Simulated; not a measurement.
# Paramagnetic NMR shifts of LiCrSi₂O₆ against temperature

LiCrSi₂O₆ (space group C2/c, No. 15). Each Cr ion has spin 3/2; the little of its spin density that sits at the other nuclei shifts their NMR lines. That density was computed with PBEsol (U = 3.7 eV on Cr), relaxed atoms and all moments parallel, and scaled down to the polarisation that a field gives above the ordering temperature, as S(S + 1)/(T − θ), with θ set to zero, which leaves the size of the shifts rough.

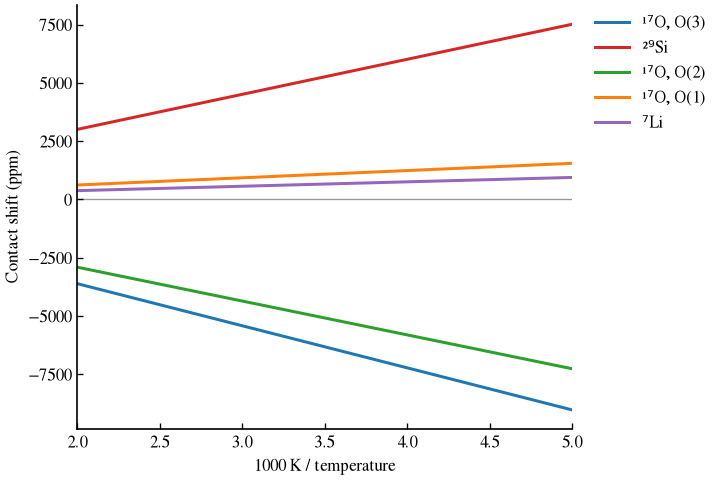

Of the nuclei drawn, O(3) shifts most, from −8200 ppm at 220 K to −3760 ppm at 480 K. Nearest Cr atoms: two at 2.00 Å from O(3); one at 1.93 Å from O(2); one at 3.33 Å from O(1). With θ = 0 the plot gives straight lines through the origin (Curie's law). Where the moments couple, real lines miss it. Where the shift is negative, as on O(3) and O(2), the spin density at the nucleus points against the moments. Ordinary chemical shifts hardly change with temperature, so such a plot tells the two apart. Orbital shifts and those from an anisotropic g aren't included.

Measured cost: 13 s on 8 threads of Arm Neoverse V1, shared host (SCF and fields at the nuclei, PBEsol+U, spin-polarised, LiCrSi2O6, 20 atoms, k-mesh 4×4×4, cutoff 420 eV).
